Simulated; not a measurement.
## The substitutional impurity Se_O in ZnO (P6_3mc) at charge 0

Wanted: the geometry of Se_O at charge 0 in ZnO (P6_3mc), and the states that it brings. We take a cell of 72 host atoms with 1 O taken out and 1 Se put in.

Main program and level: unnamed code; plane-wave PAW DFT, r2SCAN; relaxation and single points of a defect supercell.

### 1. The structure

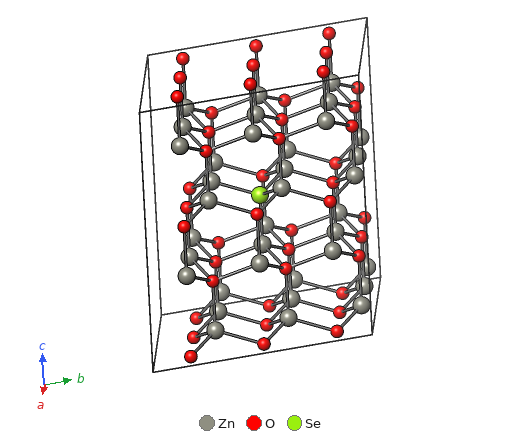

Start, viewed slightly off an axis; zinc grey, oxygen red, selenium green. Some periodic images of atoms are drawn too.

The cell holds 72 atoms: 36 Zn, 35 O and 1 Se. Its edges and angles: a = 9.705 Å, b = 9.705 Å, c = 10.424 Å, α = 90.0°, β = 90.0°, γ = 120.0°. It derives from ZnO (space group P6_3mc). Nearest the centre at fractional (0.556, 0.444, 0.440): Se35 at 0.00 Å, Zn30 at 1.97 Å, Zn62 at 1.97 Å, Zn38 at 1.97 Å, Zn33 at 1.98 Å, O32 at 3.21 Å, O28 at 3.21 Å, O64 at 3.21 Å.

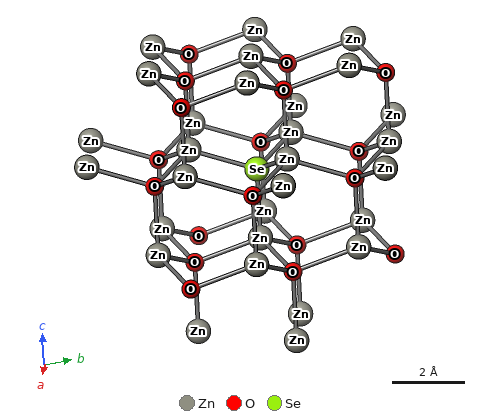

The atoms within 5 Å of the centre.

Screening for the image-charge correction: ε∞ = (5.30, 5.30, 5.34), ε0 = (10.07, 10.07, 10.93), from a response run on this crystal (DFPT, PBEsol) at that run's own cell.

The cell's shortest repeat is 9.7 Å.

### 2. Relaxing the atoms, r2SCAN

Random displacements of about 0.05 Å break the site symmetry at the start, so that the relaxation can reach a distorted minimum if there is one. Forces are taken at one point at (¼, ¼, ¼).

File q0.relax/input.yaml:

```yaml
crystal:
  lattice:
    - [9.70468648, 0.0, 0.0]
    - [-4.85234324, 8.40450503, 0.0]
    - [0.0, 0.0, 10.424417]
  atoms:
    - { symbol: Zn, position: [0.22222222, 0.11111111, 0.25020876] }
    - { symbol: Zn, position: [0.11111111, 0.22222222, 0.00020876] }
    - { symbol: O, position: [0.22222222, 0.11111111, 0.43994624] }
    - { symbol: O, position: [0.11111111, 0.22222222, 0.18994624] }
    - { symbol: Zn, position: [0.22222222, 0.11111111, 0.75020876] }
    - { symbol: Zn, position: [0.11111111, 0.22222222, 0.50020876] }
    - { symbol: O, position: [0.22222222, 0.11111111, 0.93994624] }
    - { symbol: O, position: [0.11111111, 0.22222222, 0.68994624] }
    - { symbol: Zn, position: [0.22222222, 0.44444444, 0.25020876] }
    - { symbol: Zn, position: [0.11111111, 0.55555556, 0.00020876] }
    - { symbol: O, position: [0.22222222, 0.44444444, 0.43994624] }
    - { symbol: O, position: [0.11111111, 0.55555556, 0.18994624] }
    - { symbol: Zn, position: [0.22222222, 0.44444444, 0.75020876] }
    - { symbol: Zn, position: [0.11111111, 0.55555556, 0.50020876] }
    - { symbol: O, position: [0.22222222, 0.44444444, 0.93994624] }
    - { symbol: O, position: [0.11111111, 0.55555556, 0.68994624] }
    - { symbol: Zn, position: [0.22222222, 0.77777778, 0.25020876] }
    - { symbol: Zn, position: [0.11111111, 0.88888889, 0.00020876] }
    - { symbol: O, position: [0.22222222, 0.77777778, 0.43994624] }
    - { symbol: O, position: [0.11111111, 0.88888889, 0.18994624] }
    - { symbol: Zn, position: [0.22222222, 0.77777778, 0.75020876] }
    - { symbol: Zn, position: [0.11111111, 0.88888889, 0.50020876] }
    - { symbol: O, position: [0.22222222, 0.77777778, 0.93994624] }
    - { symbol: O, position: [0.11111111, 0.88888889, 0.68994624] }
    - { symbol: Zn, position: [0.55555556, 0.11111111, 0.25020876] }
    - { symbol: Zn, position: [0.44444444, 0.22222222, 0.00020876] }
    - { symbol: O, position: [0.55555556, 0.11111111, 0.43994624] }
    - { symbol: O, position: [0.44444444, 0.22222222, 0.18994624] }
    - { symbol: Zn, position: [0.55555556, 0.11111111, 0.75020876] }
    - { symbol: Zn, position: [0.44444444, 0.22222222, 0.50020876] }
    - { symbol: O, position: [0.55555556, 0.11111111, 0.93994624] }
    - { symbol: O, position: [0.44444444, 0.22222222, 0.68994624] }
    - { symbol: Zn, position: [0.55555556, 0.44444444, 0.25020876] }
    - { symbol: Zn, position: [0.44444444, 0.55555556, 0.00020876] }
    - { symbol: Se, position: [0.55555556, 0.44444444, 0.43994624] }
    - { symbol: O, position: [0.44444444, 0.55555556, 0.18994624] }
    - { symbol: Zn, position: [0.55555556, 0.44444444, 0.75020876] }
    - { symbol: Zn, position: [0.44444444, 0.55555556, 0.50020876] }
    - { symbol: O, position: [0.55555556, 0.44444444, 0.93994624] }
    - { symbol: O, position: [0.44444444, 0.55555556, 0.68994624] }
    - { symbol: Zn, position: [0.55555556, 0.77777778, 0.25020876] }
    - { symbol: Zn, position: [0.44444444, 0.88888889, 0.00020876] }
    - { symbol: O, position: [0.55555556, 0.77777778, 0.43994624] }
    - { symbol: O, position: [0.44444444, 0.88888889, 0.18994624] }
    - { symbol: Zn, position: [0.55555556, 0.77777778, 0.75020876] }
    - { symbol: Zn, position: [0.44444444, 0.88888889, 0.50020876] }
    - { symbol: O, position: [0.55555556, 0.77777778, 0.93994624] }
    - { symbol: O, position: [0.44444444, 0.88888889, 0.68994624] }
    - { symbol: Zn, position: [0.88888889, 0.11111111, 0.25020876] }
    - { symbol: Zn, position: [0.77777778, 0.22222222, 0.00020876] }
    - { symbol: O, position: [0.88888889, 0.11111111, 0.43994624] }
    - { symbol: O, position: [0.77777778, 0.22222222, 0.18994624] }
    - { symbol: Zn, position: [0.88888889, 0.11111111, 0.75020876] }
    - { symbol: Zn, position: [0.77777778, 0.22222222, 0.50020876] }
    - { symbol: O, position: [0.88888889, 0.11111111, 0.93994624] }
    - { symbol: O, position: [0.77777778, 0.22222222, 0.68994624] }
    - { symbol: Zn, position: [0.88888889, 0.44444444, 0.25020876] }
    - { symbol: Zn, position: [0.77777778, 0.55555556, 0.00020876] }
    - { symbol: O, position: [0.88888889, 0.44444444, 0.43994624] }
    - { symbol: O, position: [0.77777778, 0.55555556, 0.18994624] }
    - { symbol: Zn, position: [0.88888889, 0.44444444, 0.75020876] }
    - { symbol: Zn, position: [0.77777778, 0.55555556, 0.50020876] }
    - { symbol: O, position: [0.88888889, 0.44444444, 0.93994624] }
    - { symbol: O, position: [0.77777778, 0.55555556, 0.68994624] }
    - { symbol: Zn, position: [0.88888889, 0.77777778, 0.25020876] }
    - { symbol: Zn, position: [0.77777778, 0.88888889, 0.00020876] }
    - { symbol: O, position: [0.88888889, 0.77777778, 0.43994624] }
    - { symbol: O, position: [0.77777778, 0.88888889, 0.18994624] }
    - { symbol: Zn, position: [0.88888889, 0.77777778, 0.75020876] }
    - { symbol: Zn, position: [0.77777778, 0.88888889, 0.50020876] }
    - { symbol: O, position: [0.88888889, 0.77777778, 0.93994624] }
    - { symbol: O, position: [0.77777778, 0.88888889, 0.68994624] }
  host:
    repeats: [3, 3, 2]
    atoms:
      - { symbol: Zn, position: [0.66666667, 0.33333333, 0.50041752] }
      - { symbol: Zn, position: [0.33333333, 0.66666667, 0.00041752] }
      - { symbol: O, position: [0.66666667, 0.33333333, 0.87989248] }
      - { symbol: O, position: [0.33333333, 0.66666667, 0.37989248] }
basis:
  ecutwfc: 500
  xc_grid: 2
hamiltonian:
  xc: r2scan
  pseudopotentials: { kind: paw, paw: { folder: soft_1 } }
kpoints:
  mp_grid: { grid: [1, 1, 1], shift: [0.25, 0.25, 0.25] }
scf:
  occupations: { method: fixed }
  max_iter: 60
output:
  forces: true
  charged_corrections:
    epsilon: [5.3, 5.3, 5.34]
    static_epsilon: [10.07, 10.07, 10.93]
    defect_position: [0.555556, 0.444444, 0.439946]
relax:
  f_tol: 0.02
  max_steps: 80
  random_displacement: { amplitude: 0.05, seed: 355 }
checkpoint:
  write: "../q0.relax.run"
  compress: false
  write_wavefunctions: true
  write_every: 100000
```

Launch:

```bash
$ dft run input.yaml --threads 4 --pin off --max-ram 15073MiB --backend cpu --events-out ev --progress --plain --runs-dir out
```

Numbers of over 12 decimals in the logs are rounded to 6 here.

The program printed:

```text
[... repeated set-up lines and file paths are left out, and long positions are rounded to six places ...]
Engine: dft, aarch64-unknown-linux-gnu
Pseudopotentials: kind: paw
Pseudopotential: Zn, paw, valence charge 12, recommended cutoff 500 eV (meta_gga), soft_1/Zn.paw
Pseudopotential: O, paw, valence charge 6, recommended cutoff 500 eV (meta_gga), soft_1/O.paw
Pseudopotential: Se, paw, valence charge 16, recommended cutoff 500 eV (meta_gga), soft_1/Se.paw
Functional definition: r2SCAN
  parameter k0 = 0.174
  parameter k1 = 0.065
  parameter a1 = 4.9479
  exchange = r2scan_x(k0 = k0, k1 = k1, a1 = a1)
  correlation = r2scan_c
Crystal: 72 atoms, lattice volume = 850.248 Å³
Basis set: ecut = 500 eV, 21561 PW (Γ), exchange–correlation on 144×144×160 points (8 copies of the dense FFT grid, shifted against one another)
Bands: 401, of which v1, the nominal top of the filled ones, is band 329 counted from 1 (328 counted from 0)
Symmetry: 1 space group operations
k-points: 1
Non-local potential: Zn, projectors of the file, l = 0: 2, l = 1: 2, l = 2: 3, l = 3: 1
Non-local potential: O, projectors of the file, l = 0: 2, l = 1: 2, l = 2: 1
Non-local potential: Se, projectors of the file, l = 0: 2, l = 1: 2, l = 2: 3, l = 3: 1
PAW form: soft (Blöchl's): semilocal exchange-correlation on the pseudo side does not see the compensation charge
PAW frozen core: Zn, regenerated for the run's functional (the file was generated under x = pbe(κ = 0.804, μ = 0.219515), c = pbe(β = 0.066725))
PAW frozen core: O, regenerated for the run's functional (the file was generated under x = pbe(κ = 0.804, μ = 0.219515), c = pbe(β = 0.066725))
PAW frozen core: Se, regenerated for the run's functional (the file was generated under x = pbe(κ = 0.804, μ = 0.219515), c = pbe(β = 0.066725))
PAW one-centre angular grid: Zn, 590 points (default); XC on 160 Gauss nodes
PAW one-centre angular grid: O, 302 points (default); XC on 160 Gauss nodes
PAW one-centre angular grid: Se, 590 points (default); XC on 160 Gauss nodes
Initial density: superposition of atomic densities (chi_scale 0.1, normalization cell, long waves kept (reshape's long-wave potential 0.26 eV rms))
Initial wavefunctions: pseudopotential atomic-orbital guess
Functional: x = r2scan, c = r2scan; τ floored in thin density (d = 2e-4 eV/Å³)
SCF iter   1: F=—  HF=-145139.703261 eV  |F-HF|=—  |Δ(HF+E_count)|=         —  Δρ=1.23e-1  dr2=6.87e1  dr2_τ=1.56e0  ethr=3.10e-3  ⟨swp⟩=5.0  Hψ=1464  notcnv=0  defer=69
preconditioner: auto → Resta (q_TF=auto, 2.614 Å⁻¹)  ε∞=5.8  [insulator: Δε(μ)=3.237 eV  Ē_g=14.852 eV  n_scr=242 (ndim 8)  ℏωp=32.4 eV  f_vac=0.000  ε∞_Penn≈5.8]
SCF iter   2: F=—  HF=-145122.956815 eV  |F-HF|=—  |Δ(HF+E_count)|=    1.67e1  Δρ=3.04e-2  dr2=7.35e0  dr2_τ=3.07e-1  ethr=3.10e-3  ⟨swp⟩=3.0  Hψ=736  notcnv=0  defer=69
SCF iter   3: F=—  HF=-145122.055366 eV  |F-HF|=—  |Δ(HF+E_count)|=   9.01e-1  Δρ=2.15e-2  dr2=3.41e0  dr2_τ=6.81e-2  ethr=1.12e-3  ⟨swp⟩=2.0  Hψ=730  notcnv=0  defer=69
SCF iter   4: F=—  HF=-145121.960930 eV  |F-HF|=—  |Δ(HF+E_count)|=   9.44e-2  Δρ=8.47e-3  dr2=3.17e-1  dr2_τ=1.09e-2  ethr=5.19e-4  ⟨swp⟩=3.0  Hψ=628  notcnv=0  defer=70
SCF iter   5: F=—  HF=-145122.151885 eV  |F-HF|=—  |Δ(HF+E_count)|=   1.91e-1  Δρ=4.12e-3  dr2=1.22e-1  dr2_τ=7.38e-3  ethr=4.81e-5  ⟨swp⟩=3.0  Hψ=732  notcnv=0  defer=70
SCF iter   6: F=—  HF=-145122.113934 eV  |F-HF|=—  |Δ(HF+E_count)|=   3.80e-2  Δρ=1.60e-3  dr2=1.16e-2  dr2_τ=1.07e-4  ethr=1.85e-5  ⟨swp⟩=2.0  Hψ=654  notcnv=0  defer=70
SCF iter   7: F=—  HF=-145122.118654 eV  |F-HF|=—  |Δ(HF+E_count)|=   4.72e-3  Δρ=7.58e-4  dr2=3.04e-3  dr2_τ=1.93e-4  ethr=1.77e-6  ⟨swp⟩=2.0  Hψ=661  notcnv=0  defer=70
SCF iter   8: F=—  HF=-145122.118357 eV  |F-HF|=—  |Δ(HF+E_count)|=   2.97e-4  Δρ=3.16e-4  dr2=5.12e-4  dr2_τ=8.16e-6  ethr=4.63e-7  ⟨swp⟩=2.0  Hψ=664  notcnv=0  defer=70
SCF iter   9: F=—  HF=-145122.118344 eV  |F-HF|=—  |Δ(HF+E_count)|=   1.28e-5  Δρ=5.19e-5  dr2=2.40e-5  dr2_τ=1.17e-6  ethr=7.78e-8  ⟨swp⟩=2.0  Hψ=658  notcnv=0  defer=70
SCF iter  10: F=—  HF=-145122.118352 eV  |F-HF|=—  |Δ(HF+E_count)|=   7.46e-6  Δρ=4.29e-5  dr2=1.07e-5  dr2_τ=1.01e-6  ethr=1.52e-9  ⟨swp⟩=5.0  Hψ=1485  notcnv=0
SCF iter  11: F=-145122.118347 eV  HF=-145122.118349 eV  |F-HF|=2.04e-6  |Δ(HF+E_count)|=   2.64e-6  Δρ=2.08e-5  dr2=2.10e-6  dr2_τ=1.21e-7  ethr=1.52e-9  ⟨swp⟩=4.0  Hψ=1392  notcnv=0
SCF 1 converged in 11 iterations: F = -145122.118347 eV  dr2 = 2.10e-6
  greatest PAW one-centre occupation: 1.000 electrons in one spin orbital (limit 2), on the Se atom at site 34 (counted from 0), in its partial waves of l = 2
relax step   1: F+E_penalty+E_count = -145122.11834710 eV  Δ(F+E_penalty+E_count) = +0.000e0 eV  max|allowed force component| = 8.135e0 eV/Å  Δτ_max = 0.0000 Å  (11 SCF iters, dr2 threshold 1.00e-5 eV, accepted)
[... the SCF cycles and remarks between the steps are left out from here to the last step ...]
relax step   2: F+E_penalty+E_count = -145126.05397134 eV  Δ(F+E_penalty+E_count) = -3.936e0 eV  max|allowed force component| = 2.132e0 eV/Å  Δτ_max = 0.1985 Å  (7 SCF iters, dr2 threshold 1.00e-4 eV, accepted)
relax step   3: F+E_penalty+E_count = -145127.23778595 eV  Δ(F+E_penalty+E_count) = -1.184e0 eV  max|allowed force component| = 2.610e-1 eV/Å  Δτ_max = 0.2000 Å  (7 SCF iters, dr2 threshold 1.00e-4 eV, accepted)
relax step   4: F+E_penalty+E_count = -145127.27147282 eV  Δ(F+E_penalty+E_count) = -3.369e-2 eV  max|allowed force component| = 3.958e-2 eV/Å  Δτ_max = 0.0402 Å  (7 SCF iters, dr2 threshold 4.26e-6 eV, accepted)
relax step   5: F+E_penalty+E_count = -145127.27282388 eV  Δ(F+E_penalty+E_count) = -1.351e-3 eV  max|allowed force component| = 2.710e-2 eV/Å  Δτ_max = 0.0213 Å  (8 SCF iters, accepted)
SCF iter   1: F=—  HF=-145127.270078 eV  |F-HF|=—  |Δ(HF+E_count)|=         —  Δρ=7.07e-4  dr2=1.95e-3  dr2_τ=9.14e-3  ethr=3.19e-6  ⟨swp⟩=5.0  Hψ=913  notcnv=0  defer=70
SCF iter   2: F=—  HF=-145127.272247 eV  |F-HF|=—  |Δ(HF+E_count)|=   2.17e-3  Δρ=3.72e-4  dr2=4.33e-4  dr2_τ=1.21e-5  ethr=2.96e-7  ⟨swp⟩=2.0  Hψ=765  notcnv=0  defer=70
SCF iter   3: F=—  HF=-145127.272263 eV  |F-HF|=—  |Δ(HF+E_count)|=   1.59e-5  Δρ=7.29e-5  dr2=2.24e-5  dr2_τ=2.86e-6  ethr=6.58e-8  ⟨swp⟩=2.0  Hψ=664  notcnv=0  defer=69
SCF iter   4: F=—  HF=-145127.272948 eV  |F-HF|=—  |Δ(HF+E_count)|=   6.85e-4  Δρ=2.69e-5  dr2=4.03e-6  dr2_τ=4.97e-7  ethr=3.40e-9  ⟨swp⟩=2.0  Hψ=664  notcnv=0  defer=66
SCF iter   5: F=—  HF=-145127.272948 eV  |F-HF|=—  |Δ(HF+E_count)|=   3.03e-7  Δρ=8.85e-6  dr2=5.36e-7  dr2_τ=1.98e-8  ethr=6.12e-10  ⟨swp⟩=2.0  Hψ=658  notcnv=0  defer=66
SCF iter   6: F=—  HF=-145127.272948 eV  |F-HF|=—  |Δ(HF+E_count)|=   1.58e-7  Δρ=5.09e-6  dr2=1.60e-7  dr2_τ=7.43e-9  ethr=1.52e-11  ⟨swp⟩=4.0  Hψ=1392  notcnv=0
SCF iter   7: F=-145127.272948 eV  HF=-145127.272948 eV  |F-HF|=1.37e-9  |Δ(HF+E_count)|=   4.10e-8  Δρ=1.51e-6  dr2=1.92e-8  dr2_τ=3.92e-10  ethr=1.52e-11  ⟨swp⟩=4.0  Hψ=1350  notcnv=0
SCF 6 converged in 7 iterations: F = -145127.272948 eV  dr2 = 1.92e-8
relax step   6: F+E_penalty+E_count = -145127.27294791 eV  Δ(F+E_penalty+E_count) = -1.240e-4 eV  max|allowed force component| = 6.555e-3 eV/Å  Δτ_max = 0.0089 Å  (7 SCF iters, accepted)
NSCF: frozen V_eff on 1 k-points
the band table was solved once a step of the walk had ended and its energy, with any forces and stress, was formed, with the checks that follow a solve (1540 applications of the Hamiltonian). They found nothing against the state; [...]
iter 1 solved again at ethr=2.92e-12 eV; its pass at ethr=3.10e-3 eV (dr2=1.92e-8 eV) is discarded
SCF iter   1: F=—  HF=-145127.272948 eV  |F-HF|=—  |Δ(HF+E_count)|=         —  Δρ=1.51e-6  dr2=1.92e-8  dr2_τ=3.91e-10  ethr=2.92e-12  ⟨swp⟩=3.0  Hψ=1500  notcnv=0
SCF iter   2: F=-145127.272948 eV  HF=-145127.272948 eV  |F-HF|=4.37e-10  |Δ(HF+E_count)|=   1.86e-9  Δρ=9.23e-7  dr2=8.74e-9  dr2_τ=1.17e-10  ethr=2.92e-12  ⟨swp⟩=3.0  Hψ=1023  notcnv=0
SCF 7 converged in 2 iterations: F = -145127.272948 eV  dr2 = 8.74e-9
NSCF: frozen V_eff on 1 k-points
the band table was solved once a step of the walk had ended and its energy, with any forces and stress, was formed, with the checks that follow a solve (1123 applications of the Hamiltonian). They found nothing against the state; [...]
SCF converged after 2 iterations
Free energy (F): -145127.272948 eV
Harris-Foulkes:  -145127.272948 eV  (|F-HF|=4.37e-10)
Internal energy: -145127.272948 eV  (E = F + TS)
E sigma→0 (E₀):  -145127.272948 eV
Fermi energy:    7.212049 eV
--- Per-component energies (eV) ---
  E_band       = 616.374669
  E_kinetic    = 11302.031952
  E_local      = -81788.815017  (includes V_loc(G=0)·N_el)
  E_nonlocal   = 31403.884244
  E_hartree    = 31243.574563
  E_xc         = -5063.081543
  E_vxc        = -5492.174795  (∫ρ·V_xc dr)
  E_paw        = -76981.185550  (= ΣΔE_a)
  E_vpaw       = -17617.309913  (= ΣTr[D̂ρ^β])
  E_aug_tail   = 0.011298  (compensation charges beyond the density's cutoff)
  E_vtau       = 321.598575  (kinetic-family band-sum trace: ∫τ·v_τ [+ j·A + Jᵃ·Aᵃ] dr)
  E_ewald      = -55234.235988
  E_core_change = -9.456907  (= ΣΔE_core)
  E_smearing   = -0.000000  (= −TS)
  E_closure    = 0.000000  (closes the sum)
  Σ components = -145127.272948   (vs F -145127.272948, Δ=0.00e0)
--- Forces (eV/Å), atoms counted from 1 ---
  atom   1  Zn     0.00458194     0.00292126    -0.00013278
  atom   2  Zn    -0.00335630    -0.00098447    -0.00064474
  [... 25 atoms left out ...]
  atom  28  O     -0.00147904     0.00192496     0.00230557
  [... 1 atom left out ...]
  atom  30  Zn    -0.00438074    -0.00173537    -0.00060760
  [... 1 atom left out ...]
  atom  32  O      0.00040027     0.00065179    -0.00157057
  atom  33  Zn     0.00423949     0.00048657     0.00269916
  [... 1 atom left out ...]
  atom  35  Se    -0.00221063    -0.00301850    -0.00524421
  [... 2 atoms left out ...]
  atom  38  Zn    -0.00204570    -0.00020177    -0.00019629
  [... 1 atom left out ...]
  atom  40  O     -0.00181625    -0.00013662     0.00043385
  [... 19 atoms left out ...]
  atom  60  O      0.00310323     0.00072967    -0.00388979
  [... 1 atom left out ...]
  atom  62  Zn    -0.00196651    -0.00039022     0.00083231
  [... 1 atom left out ...]
  atom  64  O      0.00210255     0.00138755     0.00131101
  [... 8 atoms left out ...]
  max |Σ_I F_I| component: 3.02e-3 eV/Å
--- Band table (eV) ---
  k-point 0: bands = ["-39.3376", "-39.3353", "-39.3299", "-39.3237", [... 393 left out ...] "17.7312", "17.8255", "17.9871", "18.0165"]
--- Relaxed structure (6 steps of the walk, 6 accepted, 0 SCFs on fresh bases) ---
  F+E_penalty+E_count = -145127.27294791 eV   max|allowed force component| = 6.555e-3 eV/Å
  atoms:
    - { symbol: Zn, position: [0.225921, 0.112771, 0.250033] }
    - { symbol: Zn, position: [0.110348, 0.222569, 0.003754] }
    [... 25 atoms left out ...]
    - { symbol: O, position: [0.441613, 0.215319, 0.177415] }
    [... 1 atom left out ...]
    - { symbol: Zn, position: [0.428270, 0.189237, 0.513899] }
    [... 1 atom left out ...]
    - { symbol: O, position: [0.441891, 0.215978, 0.700709] }
    - { symbol: Zn, position: [0.556449, 0.444894, 0.209516] }
    [... 1 atom left out ...]
    - { symbol: Se, position: [0.556214, 0.445754, 0.434333] }
    [... 2 atoms left out ...]
    - { symbol: Zn, position: [0.427707, 0.573910, 0.513820] }
    [... 1 atom left out ...]
    - { symbol: O, position: [0.441835, 0.559663, 0.700530] }
    [... 19 atoms left out ...]
    - { symbol: O, position: [0.786085, 0.559813, 0.177465] }
    [... 1 atom left out ...]
    - { symbol: Zn, position: [0.812827, 0.573651, 0.513773] }
    [... 1 atom left out ...]
    - { symbol: O, position: [0.785419, 0.559449, 0.700550] }
    [... 8 atoms left out ...]
```

Run time: 4.3 min. Hardware: 4 threads of Arm Neoverse V1, shared host; peak memory 2.9 GiB; 16 min of CPU time.

(Part 1 of 2 ends here.)

[Logs are printed without paths, hosts, clocks, repeated set-up lines and the standing remarks that a program may print on its own settings, such as how far it seeks lower states.]

[Hosts, paths, dates, database ids (printed as entryN), source tags and the programs' standing remarks are cut or masked in the printed files.]

[A defect's name tells the site on which it was built; relaxed atoms can leave that site.]

[For some hosts the program warned that the k-mesh of the response run may be too coarse for force constants and the static dielectric constant; such warnings are not shown here.]
